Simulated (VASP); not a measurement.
# Gap of Bi2Se3 (Paraguanajuatite), level by level, part 4 of 5

Wanted: bands and gap of Bi2Se3 (Paraguanajuatite) from one functional after another. LASPH is on for some levels and off for others; the table marks which. The start is a cell from a database of measured crystal structures.

VASP 6.6.1, plane waves and PAW; the level of theory is named at each step.

So far, least gap on mesh and path (eV): step 2 (bands, level LDA) 0.104; step 4 (bands, level PBE) 0.226; step 5 (bands, level r2SCAN) 0.490; step 6 (bands, level TB-mBJ) 0.846; step 7 (bands, level TPSS) 0.274.

### 8. Bands with AM05

This step: AM05; plane waves and PAW (Bi_d, Se) (VASP 6.6.1).

AM05 is built from the electron gas and the surface model, and does well on lattice constants.

Contents of INCAR:

```
SYSTEM = Bi2Se3
PREC = Accurate
ENCUT = 400
EDIFF = 1E-06
NELM = 100
ISMEAR = 0
SIGMA = 0.02
LREAL = .FALSE.
ALGO = Normal
GGA = AM
NBANDS = 39
LORBIT = 11
LWAVE = .FALSE.
LCHARG = .FALSE.
KPAR = 8
```

Contents of POSCAR:

```
Bi2Se3
1.0
    2.0715000000      1.1959810826      9.5453333333
   -2.0715000000      1.1959810826      9.5453333333
    0.0000000000     -2.3919621653      9.5453333333
Bi Se
2 3
Direct
    0.4008000000      0.4008000000      0.4008000000
    0.5992000000      0.5992000000      0.5992000000
    0.0000000000      0.0000000000      0.0000000000
    0.2117000000      0.2117000000      0.2117000000
    0.7883000000      0.7883000000      0.7883000000
```

Contents of KPOINTS:

```
Automatic mesh
0
Gamma
4 4 4
0 0 0
```

Contents of KPOINTS_OPT:

```
Line mode
16
Line-mode
Reciprocal
  0.00000000   0.00000000   0.00000000 GAMMA
  0.50000000   0.00000000   0.00000000 L

  0.50000000   0.00000000   0.00000000 L
  0.50000000   0.17713253  -0.17713253 B1

  0.82286747   0.50000000   0.17713253 B
  0.50000000   0.50000000   0.50000000 Z

  0.50000000   0.50000000   0.50000000 Z
  0.00000000   0.00000000   0.00000000 GAMMA

  0.00000000   0.00000000   0.00000000 GAMMA
  0.33856627   0.00000000  -0.33856627 X

  0.66143373   0.33856627   0.00000000 Q
  0.50000000   0.50000000   0.00000000 F

  0.50000000   0.50000000   0.00000000 F
  0.66143373   0.66143373   0.17713253 P1

  0.66143373   0.66143373   0.17713253 P1
  0.50000000   0.50000000   0.50000000 Z

  0.50000000   0.00000000   0.00000000 L
  0.82286747   0.33856627   0.33856627 P
```

Potentials, in the order of the species: Bi_d and Se (PBE family, release 64).

Started as:

```sh
mpirun -np 8 vasp_std
```

The log of the run:

```text
[... set-up lines as in an earlier step ...]
 entering main loop
       N       E                     dE             d eps       ncg     rms          rms(c)
DAV:   1     0.427277736221E+03    0.42728E+03   -0.19133E+04  1014   0.106E+03
DAV:   2     0.286161995419E+02   -0.39866E+03   -0.37489E+03  1069   0.314E+02
DAV:   3    -0.193653383002E+02   -0.47982E+02   -0.46487E+02  1213   0.121E+02
DAV:   4    -0.213285450979E+02   -0.19632E+01   -0.19510E+01  1189   0.271E+01
[...]
DAV:  12    -0.206767633603E+02   -0.28610E-04   -0.41132E-05  1089   0.267E-02    0.584E-03
DAV:  13    -0.206767648284E+02   -0.14682E-05   -0.30290E-06  1127   0.950E-03    0.319E-03
DAV:  14    -0.206767652212E+02   -0.39279E-06   -0.79088E-07   889   0.400E-03
   1 F= -.20676765E+02 E0= -.20676765E+02  d E =-.139983E-13
 Start KPOINTS_OPT (optional k-point list driver)
k-point batch [1-13\144]
       N       E                     dE             ncg
DAV:   1     0.895209814806E+03   -0.50183E+04     1014
DAV:   2    -0.431473919252E+04   -0.52099E+04     1036
DAV:   3    -0.496576058902E+04   -0.65102E+03     1239
DAV:   4    -0.499291460258E+04   -0.27154E+02     1204
DAV:   5    -0.499386663403E+04   -0.95203E+00     1400
DAV:   6    -0.499388163416E+04   -0.15000E-01     1372
DAV:   7    -0.499388195380E+04   -0.31964E-03     1414
DAV:   8    -0.499388195881E+04   -0.50026E-05     1292
DAV:   9    -0.499388195894E+04   -0.13277E-06      697
[...]
k-point batch [144-144\144]
       N       E                     dE             ncg
DAV:   1     0.151456092288E+05   -0.12496E+04       78
DAV:   2     0.147543785372E+05   -0.39123E+03       78
DAV:   3     0.147084971576E+05   -0.45881E+02      100
DAV:   4     0.147067341653E+05   -0.17630E+01       92
DAV:   5     0.147066608491E+05   -0.73316E-01      116
DAV:   6     0.147066594375E+05   -0.14115E-02      100
DAV:   7     0.147066594131E+05   -0.24461E-04      116
DAV:   8     0.147066594125E+05   -0.54873E-06      100
```

It took 2.2 min on 8 MPI ranks of Intel Xeon 6975P-C (Granite Rapids), shared host; peak memory 4.2 GiB.

From OUTCAR (step 8):

```text
  Total       -0.0347370     -0.0347370     -0.0549298      0.0000000      0.0000000      0.0000000
  in kB       -0.3922394     -0.3922394     -0.6202501      0.0000000      0.0000000      0.0000000
  external PRESSURE =      -0.4682430 kB  Pullay stress =       0.0000000 kB

 POSITION                                       TOTAL-FORCE (eV/Angst)
 -----------------------------------------------------------------------------------
      0.00000     -0.00000     11.47731         0.000000      0.000000     -0.170729
      0.00000     -0.00000     17.15869         0.000000     -0.000000      0.170729
      0.00000      0.00000      0.00000         0.000000      0.000000      0.000000
      0.00000     -0.00000      6.06224         0.000000     -0.000000      0.023996
      0.00000     -0.00000     22.57376         0.000000      0.000000     -0.023996
 -----------------------------------------------------------------------------------
    total drift:                               -0.000000     -0.000000      0.000000

  FREE ENERGIE OF THE ION-ELECTRON SYSTEM (eV)
  ---------------------------------------------------
  free  energy   TOTEN  =       -20.6767652212 eV

  energy  without entropy=      -20.6767652212  energy(sigma->0) =      -20.67676522

[... 2 parts as in an earlier step ...]

[... 1 further part left out ...]
[key lines of the parts left out:]
E-fermi :   4.9757
```

The electronic bands at the labelled points (eV, zero at the valence-band top; v1 is the highest filled band, c1 the lowest empty one):

| point | v4 | v3 | v2 | v1 | c1 | c2 | c3 | c4 |
| --- | --- | --- | --- | --- | --- | --- | --- | --- |
| Γ | -1.86 | -1.19 | -1.19 | 0.00 | 0.20 | 1.39 | 1.39 | 2.12 |
| L | -3.00 | -2.14 | -1.21 | -0.55 | 0.82 | 1.92 | 2.96 | 3.14 |
| B1 | -2.65 | -1.87 | -1.06 | -0.69 | 1.64 | 2.22 | 2.85 | 3.78 |
| jump to B | -2.65 | -1.87 | -1.06 | -0.69 | 1.64 | 2.22 | 2.85 | 3.78 |
| Z | -1.55 | -1.35 | -1.35 | -0.45 | 0.61 | 1.70 | 1.70 | 2.05 |
| Γ | -1.86 | -1.19 | -1.19 | 0.00 | 0.20 | 1.39 | 1.39 | 2.12 |
| X | -3.00 | -1.73 | -1.21 | -0.67 | 1.65 | 2.51 | 2.59 | 4.03 |
| jump to Q | -3.00 | -1.73 | -1.21 | -0.67 | 1.65 | 2.51 | 2.59 | 4.03 |
| F | -1.89 | -1.88 | -1.61 | -0.99 | 1.33 | 1.94 | 2.59 | 2.99 |
| P1 | -2.40 | -1.49 | -1.39 | -1.13 | 1.30 | 2.02 | 2.35 | 2.97 |
| Z | -1.55 | -1.35 | -1.35 | -0.45 | 0.61 | 1.70 | 1.70 | 2.05 |
| jump to L | -3.00 | -2.14 | -1.21 | -0.55 | 0.82 | 1.92 | 2.96 | 3.14 |
| P | -2.40 | -1.49 | -1.39 | -1.13 | 1.30 | 2.02 | 2.35 | 2.97 |

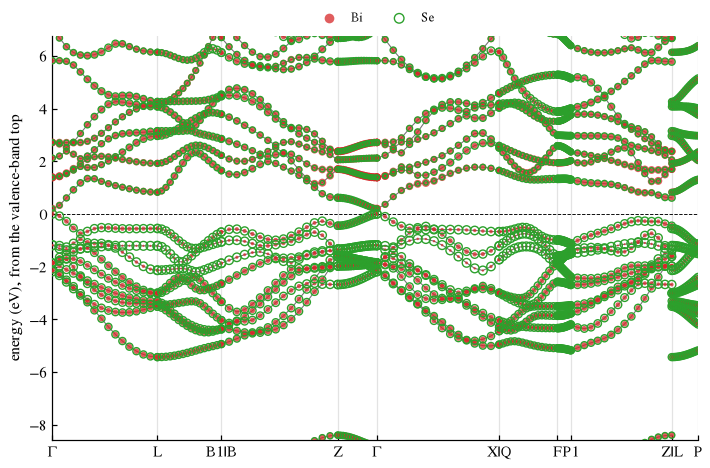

Electronic bands along the path; dots are coloured as in the legend, and their area grows with the weight.

The gap is 0.20 eV, direct at Γ. Against LDA that is +0.10 eV; the cost is about the same.

### 9. Starting orbitals for the hybrid

This step: PBE; plane waves and PAW (Bi_d, Se) (VASP 6.6.1).

A hybrid converges badly from random orbitals, so a cheap semilocal run writes a WAVECAR on the same mesh first.

Contents of INCAR:

```
SYSTEM = Bi2Se3
PREC = Accurate
ENCUT = 400
EDIFF = 1E-05
NELM = 100
ISMEAR = 0
SIGMA = 0.02
LREAL = .FALSE.
ALGO = Normal
GGA = PE
NBANDS = 30
LORBIT = 11
LWAVE = .TRUE.
LCHARG = .FALSE.
KPAR = 8
```

POSCAR is that of step 8.

KPOINTS is that of step 8.

Started as:

```sh
mpirun -np 8 vasp_std
```

The log of the run:

```text
[... set-up lines as in an earlier step ...]
 entering main loop
       N       E                     dE             d eps       ncg     rms          rms(c)
DAV:   1     0.426871725433E+03    0.42687E+03   -0.20158E+04   780   0.137E+03
DAV:   2     0.284604139811E+02   -0.39841E+03   -0.38436E+03   826   0.384E+02
DAV:   3    -0.189819495069E+02   -0.47442E+02   -0.45686E+02  1018   0.146E+02
DAV:   4    -0.208891233799E+02   -0.19072E+01   -0.18927E+01   900   0.306E+01
DAV:   5    -0.209538744300E+02   -0.64751E-01   -0.64709E-01  1060   0.566E+00    0.523E+00
DAV:   6    -0.201554766178E+02    0.79840E+00   -0.12274E+00   976   0.782E+00    0.327E+00
DAV:   7    -0.201599148431E+02   -0.44382E-02   -0.36790E-01   870   0.265E+00    0.169E+00
DAV:   8    -0.201672329978E+02   -0.73182E-02   -0.47967E-02   952   0.122E+00    0.565E-01
DAV:   9    -0.201678671342E+02   -0.63414E-03   -0.23014E-03  1042   0.476E-01    0.125E-01
DAV:  10    -0.201680352902E+02   -0.16816E-03   -0.12213E-03   858   0.183E-01    0.538E-02
DAV:  11    -0.201681027487E+02   -0.67459E-04   -0.17169E-04   818   0.863E-02    0.289E-02
DAV:  12    -0.201681301597E+02   -0.27411E-04   -0.47654E-05   730   0.383E-02    0.639E-03
DAV:  13    -0.201681315897E+02   -0.14300E-05   -0.31217E-06   432   0.150E-02
   1 F= -.20168132E+02 E0= -.20168132E+02  d E =-.128277E-16
 writing wavefunctions
```

Run time: 21 s. Hardware: 8 MPI ranks; peak memory 4.2 GiB.

From OUTCAR (step 9):

```text
   k-points           NKPTS =     13   k-points in BZ     NKDIM =     13   number of bands    NBANDS=     30

   NELECT =      48.0000    total number of electrons

 E-fermi :   5.0714

 k-point     1 :       0.0000    0.0000    0.0000
  band No.  band energies     occupation
    ...
     20       3.0931      2.00000
     21       3.0931      2.00000
     22       3.7564      2.00000
     23       3.7564      2.00000
     24       4.9613      2.00000
     25       5.1873      0.00000
     26       6.3615      0.00000
     27       6.3615      0.00000
     28       7.0919      0.00000
     29       7.6836      0.00000
    ...

  Total        2.1664524      2.1664524      2.0493220      0.0000000     -0.0000000      0.0000000
  in kB       24.4629113     24.4629113     23.1403113      0.0000000     -0.0000000      0.0000000
  external PRESSURE =      24.0220446 kB  Pullay stress =       0.0000000 kB

 POSITION                                       TOTAL-FORCE (eV/Angst)
 -----------------------------------------------------------------------------------
      0.00000     -0.00000     11.47731         0.000000      0.000000     -0.195508
      0.00000     -0.00000     17.15869         0.000000     -0.000000      0.195508
      0.00000      0.00000      0.00000         0.000000     -0.000000      0.000000
      0.00000     -0.00000      6.06224         0.000000      0.000000     -0.159064
      0.00000     -0.00000     22.57376         0.000000     -0.000000      0.159064
 -----------------------------------------------------------------------------------
    total drift:                               -0.000000     -0.000000      0.000000

  FREE ENERGIE OF THE ION-ELECTRON SYSTEM (eV)
  ---------------------------------------------------
  free  energy   TOTEN  =       -20.1681315897 eV

  energy  without entropy=      -20.1681315897  energy(sigma->0) =      -20.16813159

[... 7 parts as in an earlier step ...]

[... 9 further parts left out ...]
```

The gap is read on the k-mesh alone, so it is an upper bound where the band edges lie off the mesh.

This step gave:

```yaml
scf_cycles: 13
bands: 30
free_energy_toten: -20.17 eV
fermi_energy: 5.071 eV
pressure: 2.402 GPa
gap_on_the_k_mesh: 0.2260 eV
least_direct_gap_on_the_k_mesh: 0.2260 eV
```

Force by atom:

| atom | x (eV/Å) | y (eV/Å) | z (eV/Å) | size |
| --- | --- | --- | --- | --- |
| Bi1 | 0.000 | 0.000 | -0.196 | 0.196 |
| Bi2 | 0.000 | 0.000 | 0.196 | 0.196 |
| Se3 | 0.000 | 0.000 | 0.000 | 0.000 |
| Se4 | 0.000 | 0.000 | -0.159 | 0.159 |
| Se5 | 0.000 | 0.000 | 0.159 | 0.159 |

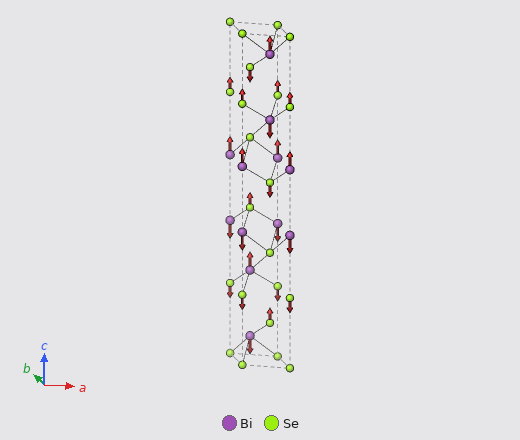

Force as arrows, the longest 0.196 eV/Å. Bonds to atoms that aren't drawn are left out. Some periodic images of atoms are drawn too.

### 10. Bands with HSE06

This step: HSE06; plane waves and PAW (Bi_d, Se) (VASP 6.6.1).

HSE06 mixes in a quarter of exact exchange at short range, at far higher cost; in semiconductors this cures much of the gap error, while metals seldom gain.

Contents of INCAR:

```
SYSTEM = Bi2Se3
PREC = Accurate
ENCUT = 400
EDIFF = 1E-06
NELM = 100
ISMEAR = 0
SIGMA = 0.02
LREAL = .FALSE.
ALGO = Normal
LHFCALC = .TRUE.
AEXX = 0.25
GGA = PE
HFSCREEN = 0.2
LASPH = .TRUE.
NBANDS = 30
PRECFOCK = Fast
LORBIT = 11
LWAVE = .FALSE.
LCHARG = .FALSE.
KPAR = 8
```

POSCAR is that of step 9.

KPOINTS is that of step 9.

Changes to KPOINTS_OPT since step 8:

```diff
@@ -1,3 +1,3 @@
 Line mode
-16
+6
 Line-mode
```

The run starts from files that an earlier step left in the folder.

Started as:

```sh
mpirun -np 8 vasp_std
```

The log of the run:

```text
[banner, memory and clock lines left out]
running    8 mpi-ranks, on    1 nodes
[...]
[... a notice as in an earlier step ...]

 LDA part: xc-table for (Slater+PW92), standard interpolation
 found WAVECAR, reading the header
 POSCAR, INCAR and KPOINTS ok, starting setup
[...]
reading WAVECAR
 the WAVECAR file was read successfully
 initial charge from wavefunction
 entering main loop
       N       E                     dE             d eps       ncg     rms          rms(c)
DAV:   1    -0.244544462394E+02   -0.24454E+02   -0.10223E+00   786   0.823E+00    0.234E+00
DAV:   2    -0.244714402001E+02   -0.16994E-01   -0.99216E-02   872   0.159E+00    0.148E+00
DAV:   3    -0.244682813191E+02    0.31589E-02   -0.10191E-02  1152   0.583E-01    0.894E-01
DAV:   4    -0.244678859077E+02    0.39541E-03   -0.15297E-03   946   0.220E-01    0.518E-01
DAV:   5    -0.244676576523E+02    0.22826E-03   -0.29170E-04  1008   0.128E-01    0.288E-01
DAV:   6    -0.244675881037E+02    0.69549E-04   -0.16972E-04   898   0.690E-02    0.149E-01
DAV:   7    -0.244675660718E+02    0.22032E-04   -0.24448E-05   770   0.285E-02    0.785E-02
DAV:   8    -0.244675616217E+02    0.44501E-05   -0.10803E-05   766   0.181E-02    0.404E-02
DAV:   9    -0.244675619412E+02   -0.31942E-06   -0.24538E-06   694   0.108E-02
   1 F= -.24467562E+02 E0= -.24467562E+02  d E =-.408511E-25
 Start KPOINTS_OPT (optional k-point list driver)
k-point batch [1-13\54]
       N       E                     dE             ncg
DAV:   1     0.704045565983E+03   -0.12281E+05      788
DAV:   2    -0.522690915119E+04   -0.59310E+04      812
DAV:   3    -0.598523672604E+04   -0.75833E+03      966
DAV:   4    -0.604194121261E+04   -0.56704E+02      890
[...]
DAV:   8    -0.604380976749E+04   -0.44473E-04      940
DAV:   9    -0.604380976922E+04   -0.17341E-05      612
DAV:  10    -0.604380976935E+04   -0.12755E-06      552
[...]
k-point batch [40-52\54]
       N       E                     dE             ncg
DAV:   1     0.777761201208E+03   -0.11514E+05      780
DAV:   2    -0.519198878803E+04   -0.59697E+04      816
DAV:   3    -0.596479691234E+04   -0.77281E+03      968
DAV:   4    -0.602344485575E+04   -0.58648E+02      860
DAV:   5    -0.602543897482E+04   -0.19941E+01     1088
DAV:   6    -0.602551677201E+04   -0.77797E-01     1024
DAV:   7    -0.602551852630E+04   -0.17543E-02     1072
DAV:   8    -0.602551858070E+04   -0.54403E-04      876
DAV:   9    -0.602551858277E+04   -0.20689E-05      586
```

Elapsed: 81 min, on 8 MPI ranks.

The run was cut off at its time limit.

More ranks or a longer limit would be the way on.

(Part 4 of 5 ends here.)

[Lines on the potential files, build, host, timing and source positions are cut from VASP's logs without a mark.]

[Logs are printed without paths, hosts, clocks, repeated set-up lines and the standing remarks that a program may print on its own settings, such as how far it seeks lower states.]

[Hosts, paths, dates, database ids (printed as entryN), source tags and the programs' standing remarks are cut or masked in the printed files.]

[A measured line is paired with the nearest computed mode of its activity, which favours agreement.]

[In band tables of VASP the shares of atoms and orbitals are scaled to a sum of 1 inside the atoms' spheres.]
